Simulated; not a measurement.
# Optical absorption of WS₂ by LDA, PBE and PBEsol

Tungstenite (WS₂), space group P6₃/mmc (No. 194), a = 3.153 Å and c = 12.323 Å. The same cell was run with LDA, PBE and PBEsol on 12 × 12 × 3 k-points with the bands interpolated in between, for independent particles. The plot shows ε₂ for a field along the optic axis.

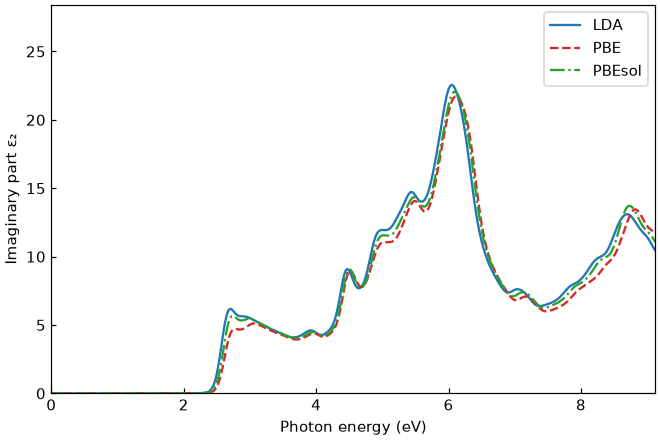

```
functional  smallest vertical gap (eV)  ε∞, field along the optic axis
       LDA                        1.82                            9.67
       PBE                        1.84                            9.32
    PBEsol                        1.83                            9.53
```

The vertical gaps agree to within 0.02 eV. Local fields are left out. With LDA the smallest gap of all, 0.90 eV, is indirect; the weak absorption that sets in there needs phonons and is missing here. These functionals as a rule give too small a gap, while the missing spin–orbit coupling, sizeable for W, as a rule widens it.

Values given without a source come from calculations.

Run times and hardware (SCF, optical response and bands, WS2, 6 atoms, k-mesh 8×8×2, cutoff 420 eV, dense mesh 12×12×3), all on 4 threads of Intel Xeon at 2.50GHz (Skylake/Cascade Lake), shared host:

| level | wall time |
| --- | --- |
| PBEsol | 74 s |
| LDA | 77 s |
| PBE | 65 s |
